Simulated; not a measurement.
# GaAs: what strain does to the gap

GaAs (space group F4̄3m, No. 216), with a = 5.665 Å. The crystal was stretched or squeezed along [110] and left free in the directions perpendicular to that; bands by the unnamed code with r²SCAN and spin–orbit coupling. The gap is that between the band edges, searched over the whole zone.

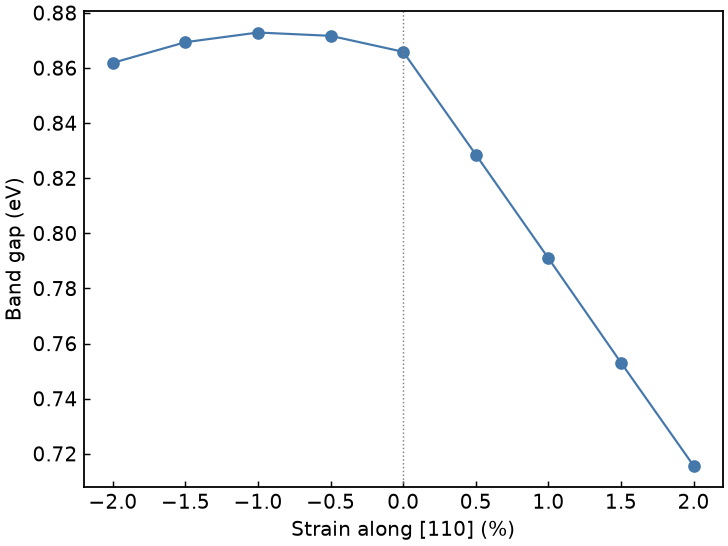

The gap is 0.87 eV without strain. At 0.5 % of compression it widens by 6 meV, at 0.5 % of stretching it narrows by 37 meV. It is largest at −1 %, 0.87 eV. The two slopes differ since strain splits band edges that are degenerate in the cubic crystal. The gap itself is probably too small, as r²SCAN gaps mostly are.

Values given without a source come from calculations.

Wall times in the study that this comes from, which may hold more runs than are used here (unnamed code, r2SCAN, spin-orbit, GaAs, 2 atoms, k-mesh 6×6×6, cutoff 500 eV), all on 4 threads of Intel Xeon at 2.50GHz (Skylake/Cascade Lake), shared host:

| run | dense mesh | runs | wall time |
| --- | --- | --- | --- |
| SCF | – | 2 | 15 to 16 s each |
| cell relaxation | – | 2 | 33 to 60 s each |
| SCF, dense-mesh levels and bands, from a saved state | 12×12×12 | 1 | 36 s |
| SCF and states at listed k-points, from a saved state | – | 11 | 15 to 75 s each |
| relaxation of atoms | – | 10 | 75 s to 1.7 min each |
| SCF, dense-mesh levels and bands, from a saved state | 8×8×8 | 8 | 46 to 68 s each |

Each time is that of one step. Some steps read the files of earlier runs, which need not all be listed here.
